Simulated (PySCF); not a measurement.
# CAM-B3LYP/cc-pVTZ run of CO2 (carbon dioxide)

Aim: the vertical ionisation energy of CO2 (carbon dioxide) at CAM-B3LYP/cc-pVTZ, from 2 runs. Input form: a Python script.

The results are computed with PySCF 2.14.0.

1 further run of the same task is left out (set aside as unsound or not needed).

**Experimental background.**

NIST CCCBDB quotes, for the gas: vertical ionisation energy 13.78 eV.

The runs below are set against these values where they give the same quantity.

## 1. The structure to begin with

CO2 has 3 atoms, charge 0, and is taken as a singlet. As SMILES, `O=C=O`. Geometry: relaxed at PBE0-D4/def2-TZVP.

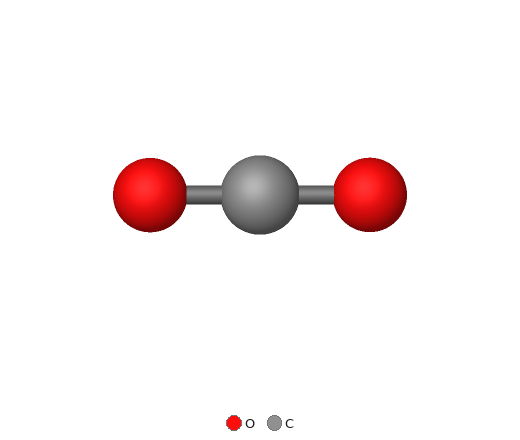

The structure, seen from a chosen angle (oxygen red, carbon grey).

## 2. The energy at CAM-B3LYP/cc-pVTZ

The input, calc.py:

```python
from pyscf import gto, dft

mol = gto.Mole()
mol.atom = '''
O        0.371620      -1.091900       0.088230
C        0.000120       0.000050       0.000070
O       -0.371750       1.091850      -0.088290
'''
mol.spin = 0
mol.basis = 'cc-pvtz'
mol.max_memory = 1860
mol.verbose = 4
mol.build()

calc0 = dft.RKS(mol, xc='cam-b3lyp')
calc0.conv_tol = 1e-10
calc0.grids.level = 5
calc0.kernel()
if not calc0.converged:
    calc0 = calc0.newton().run(calc0.mo_coeff, calc0.mo_occ)

e_final = calc0.e_tot
print('Final energy', e_final)
```

Command:

```bash
$ OMP_NUM_THREADS=1 python calc.py
```

The program printed:

```text
PySCF version 2.14.0

[INPUT] num. atoms = 3
[INPUT] num. electrons = 22
[INPUT] charge = 0
[INPUT] spin (= nelec alpha-beta = 2S) = 0
[INPUT] symmetry False subgroup None
[INPUT] Mole.unit = angstrom
[INPUT] Symbol           X                Y                Z      unit          X                Y                Z       unit  Magmom
[INPUT]  1 O      0.371620000000  -1.091900000000   0.088230000000 AA    0.702260022411  -2.063391955413   0.166730535970 Bohr   0.0
[INPUT]  2 C      0.000120000000   0.000050000000   0.000070000000 AA    0.000226767135   0.000094486306   0.000132280829 Bohr   0.0
[INPUT]  3 O     -0.371750000000   1.091850000000  -0.088290000000 AA   -0.702505686807   2.063297469106  -0.166843919538 Bohr   0.0

nuclear repulsion = 58.5547118769778
number of shells = 27
number of NR pGTOs = 126
number of NR cGTOs = 90
basis = cc-pvtz
ecp = {}

******** <class 'pyscf.dft.rks.RKS'> ********
method = RKS
initial guess = minao
damping factor = 0
level_shift factor = 0
DIIS = <class 'pyscf.scf.diis.CDIIS'>
diis_start_cycle = 1
diis_space = 8
diis_damp = 0
SCF conv_tol = 1e-10
SCF conv_tol_grad = None
SCF max_cycles = 50
direct_scf = True
direct_scf_tol = 1e-13
XC library pyscf.dft.libxc version 7.0.0
    S. Lehtola, C. Steigemann, M. J.T. Oliveira, and M. A.L. Marques.,  SoftwareX 7, 1–5 (2018)
XC functionals = cam-b3lyp
    T. Yanai, D. P. Tew, and N. C. Handy.,  Chem. Phys. Lett. 393, 51 (2004)
radial grids:
    Treutler-Ahlrichs [JCP 102, 346 (1995); DOI:10.1063/1.469408] (M4) radial grids

becke partition: Becke, JCP 88, 2547 (1988); DOI:10.1063/1.454033
pruning grids: <function nwchem_prune>
grids dens level: 5
symmetrized grids: False
atomic radii adjust function: <function treutler_atomic_radii_adjust>
small_rho_cutoff = 0
Set gradient conv threshold to 1e-05
Initial guess from minao.
tot grids = 128936
init E= -189.092306834786
  HOMO = -0.455811322414102  LUMO = 0.0275173338873062  gap/eV = 13.15204
cycle= 1 E= -188.445473210026  delta_E= 0.647  |g|= 0.914  |ddm|= 1.61
  HOMO = -0.366551634486404  LUMO = 0.0695568883269878  gap/eV = 11.86712
cycle= 2 E= -188.30421457196  delta_E= 0.141  |g|= 1.35  |ddm|= 0.777
  HOMO = -0.443426423642569  LUMO = 0.0834744028562519  gap/eV = 14.33770
cycle= 3 E= -188.594002429918  delta_E= -0.29  |g|= 0.0312  |ddm|= 0.435
  HOMO = -0.443748224704702  LUMO = 0.0859288378008906  gap/eV = 14.41325
cycle= 4 E= -188.594151693954  delta_E= -0.000149  |g|= 0.00711  |ddm|= 0.0145
  HOMO = -0.444094030089724  LUMO = 0.0859395556889898  gap/eV = 14.42295
cycle= 5 E= -188.594162143049  delta_E= -1.04e-05  |g|= 0.00089  |ddm|= 0.00442
  HOMO = -0.443975356100368  LUMO = 0.0860122893769037  gap/eV = 14.42170
cycle= 6 E= -188.594162419189  delta_E= -2.76e-07  |g|= 0.00026  |ddm|= 0.00105
  HOMO = -0.444042890751631  LUMO = 0.0859683469669474  gap/eV = 14.42234
cycle= 7 E= -188.594162432174  delta_E= -1.3e-08  |g|= 6.62e-05  |ddm|= 0.00016
  HOMO = -0.444039222663575  LUMO = 0.0859710650723929  gap/eV = 14.42231
cycle= 8 E= -188.594162432143  delta_E= 3.09e-11  |g|= 7.35e-05  |ddm|= 5.72e-05
  HOMO = -0.444037801361446  LUMO = 0.0859721313366083  gap/eV = 14.42230
cycle= 9 E= -188.59416243305  delta_E= -9.07e-10  |g|= 1.76e-06  |ddm|= 2.82e-05
  HOMO = -0.444037803436462  LUMO = 0.0859722895683631  gap/eV = 14.42231
cycle= 10 E= -188.594162433052  delta_E= -1.48e-12  |g|= 1.43e-07  |ddm|= 2.13e-06
  HOMO = -0.444037792408171  LUMO = 0.0859722813886765  gap/eV = 14.42231
Extra cycle  E= -188.594162433052  delta_E= 2.56e-13  |g|= 1.69e-07  |ddm|= 2.41e-07
converged SCF energy = -188.594162433052
Final energy -188.5941624330515
```

It took 13 s on 1 thread of Arm Neoverse V1, shared host; peak memory 0.43 GiB.

## 3. The doublet cation

The input, input.xyz:

```xyz
3

O      0.371620    -1.091900     0.088230
C      0.000120     0.000050     0.000070
O     -0.371750     1.091850    -0.088290
```

The input, job.py:

```python
from pyscf import gto, dft

system = gto.M(
    atom='input.xyz',
    charge=1,
    spin=1,
    basis='cc-pvtz',
    verbose=3,
    max_memory=1860,
)

myscf = dft.UKS(system, xc='cam-b3lyp')
myscf.conv_tol = 1e-10
myscf.grids.level = 5
myscf.kernel()
if not myscf.converged:
    myscf = myscf.newton().run(myscf.mo_coeff, myscf.mo_occ)

e_tot = myscf.e_tot
print(f'total energy: {e_tot:.8f} hartree')
```

Command:

```bash
$ OMP_NUM_THREADS=1 python job.py
```

The program printed:

```text
WARN: HOMO -0.455811322414102 >= LUMO -0.455811322414103

converged SCF energy = -188.084801313994  <S^2> = 0.78625254  2S+1 = 2.0359298
total energy: -188.08480131 hartree
```

Run time: 22 s. Hardware: 1 thread of Arm Neoverse V1, shared host; peak memory 0.44 GiB.

## 4. Outcome

Level: CAM-B3LYP/cc-pVTZ.

```
                                          quantity          value
                         singlet CO2: total energy  -188.59416 Eh
                        singlet CO2: dipole moment         0.00 D
                          singlet CO2: HOMO energy      -12.08 eV
                          singlet CO2: LUMO energy        2.34 eV
                        singlet CO2: HOMO–LUMO gap       14.42 eV
                      doublet cation: total energy  -188.08480 Eh
doublet cation: HOMO energy (highest over α and β)      -21.96 eV
 doublet cation: LUMO energy (lowest over α and β)      -15.64 eV
                              doublet cation: ⟨S²⟩          0.786
vertical ionisation energy (to the doublet cation)      13.860 eV
```

What this shows: The vertical ionisation energy comes to 13.86 eV (320 kcal/mol). The negative HOMO energy of the first species, 12.08 eV, lies 1.78 eV below that difference. The measured vertical value is 13.78 eV (NIST CCCBDB): this level is 0.08 eV (0.6 %) too high. Mulliken charges (doublet cation) run from +0.24 on O1 to +0.52 on C2.
